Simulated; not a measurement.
CsMnBi

Input file:

```
crystal:
  lattice:
    - [4.961726, 0.0, 0.0]
    - [0.0, 4.961726, 0.0]
    - [0.0, 0.0, 9.17174]
  atoms:
    - { symbol: Bi, position: [0.5, 0.0, 0.173014] }
    - { symbol: Bi, position: [0.0, 0.5, 0.826986] }
    - { symbol: Cs, position: [0.5, 0.0, 0.647291] }
    - { symbol: Cs, position: [0.0, 0.5, 0.352709] }
    - { symbol: Mn, position: [0.5, 0.5, 0.0], spin: 4.0 }
    - { symbol: Mn, position: [0.0, 0.0, 0.0], spin: 4.0 }
hamiltonian:
  xc: pbe
  pseudopotentials: { kind: paw }
magnetization:
  spin_polarized: true
kpoints:
  mp_grid: { grid: [6, 6, 3] }
scf:
  occupations: { method: fermi_dirac, width: 0.05 }
output:
  forces: true
  stress: true
  eigenvalues: true
  write_density: true
  write_potential: true
  elf: true
  volumetric_format: npy
```

Run with:

```sh
dft run input.yaml --threads 2 --pin off --max-ram 5120MiB --backend cpu --events-out ev --progress --plain --runs-dir out
```

Below, planes, directions and counts refer to the conventional cell (a = 4.96 Å, b = 4.96 Å, c = 9.17 Å, α = 90.00°, β = 90.00°, γ = 90.00°).

Space group P4/nmm; a structure from a database of computed crystals, not necessarily the ambient phase; the SCF solution may not be the lowest one; the program warned that another magnetic order may lie lower; spin-polarised.

The calculation used Kohn-Sham DFT of a periodic cell, PBE, built-in PAW.

Core electrons are frozen (PAW), and the valence fields are smoothed inside the atomic spheres.

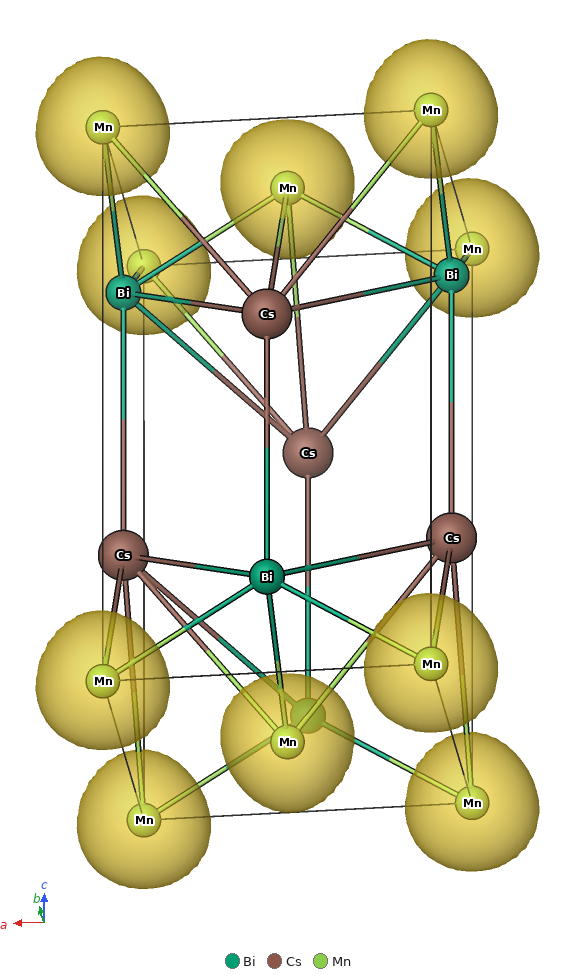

Figure 1. Isosurface of the magnetisation density (up minus down) at +0.15 e/Å³ (yellow), seen at an oblique angle. Sticks mark near contacts.

Question: Which atoms carry the moments, and with what signs?

Answer: The spin density sits on Mn: +4.3 μB (×2) in one cell of 6 atoms: parallel moments (a ferromagnetic arrangement) in this solution. The cell of the calculation (6 atoms) carries 9.5 μB of net spin moment.

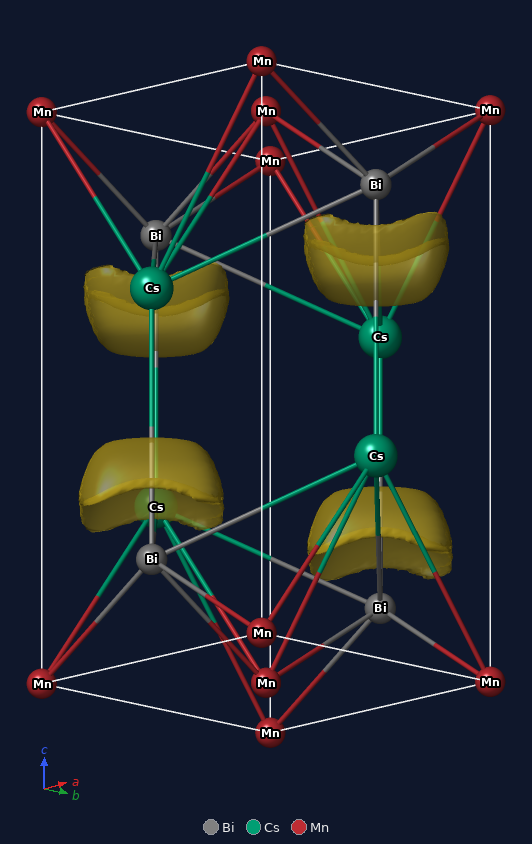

Figure 2. Isosurface of the ELF at 0.55 (yellow), seen at an oblique angle. Only the valence region is drawn (cores and ρ < 0.01 e/Å³ removed). Sticks mark near contacts.

Question: Describe the localisation domains.

Answer: The surface consists of two lobes of the valence shell of Bi pointing towards Cs, counted in one cell of 6 atoms. Any copies at cell faces, edges or corners count once. Along the contacts the grid gives the following. Mn–Bi (2.94 Å): the ELF is about 0.50 at the midpoint. Cs–Bi (3.88 Å): the ELF peaks at about 0.50 in the valence shell of Bi, 1.4 Å from its nucleus, and drops to about 0.05 between the two atoms; no localised pair shows between them.

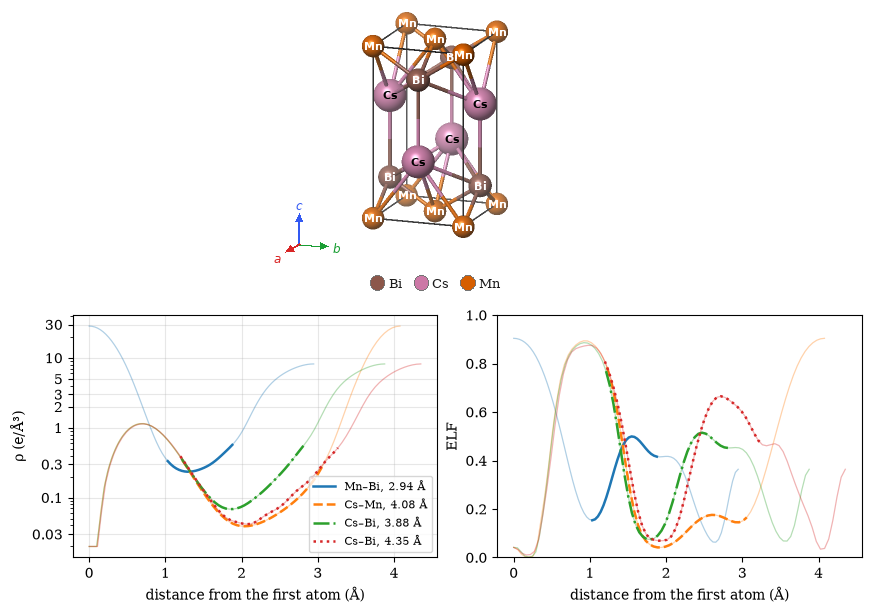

Figure 3. Valence electron density and electron localisation function along straight lines between neighbouring atoms. Thin, pale parts lie inside the atomic spheres. The structure is drawn too.

Question: Compare the contacts.

Answer: Mn–Bi (2.94 Å): ρ at the midpoint is about 0.26 e/Å³; the ELF is about 0.50 at the midpoint.
Cs–Mn (4.08 Å): ρ at the midpoint is about 0.04 e/Å³; the ELF is about 0.05 at the midpoint: no shared electron pair shows on this line.
Cs–Bi (3.88 Å): the density is about 0.07 e/Å³ at the midpoint; the ELF peaks at about 0.50 in the valence shell of Bi, 1.4 Å from its nucleus, and drops to about 0.05 between the two atoms: no localised pair shows between them.
Cs–Bi (4.35 Å): the density is about 0.04 e/Å³ at the midpoint; the ELF peaks at about 0.65 in the valence shell of Bi, 1.6 Å from its nucleus, and drops to about 0.05 between the two atoms; no localised pair shows between them.

Time and hardware: the PBE single point behind this (6 atoms in its input) needed 51 s of wall time on 2 threads of Intel Xeon at 2.5 GHz (Skylake/Cascade Lake), with a peak memory of 0.79 GiB. The host was shared with other jobs. The program was a development build.
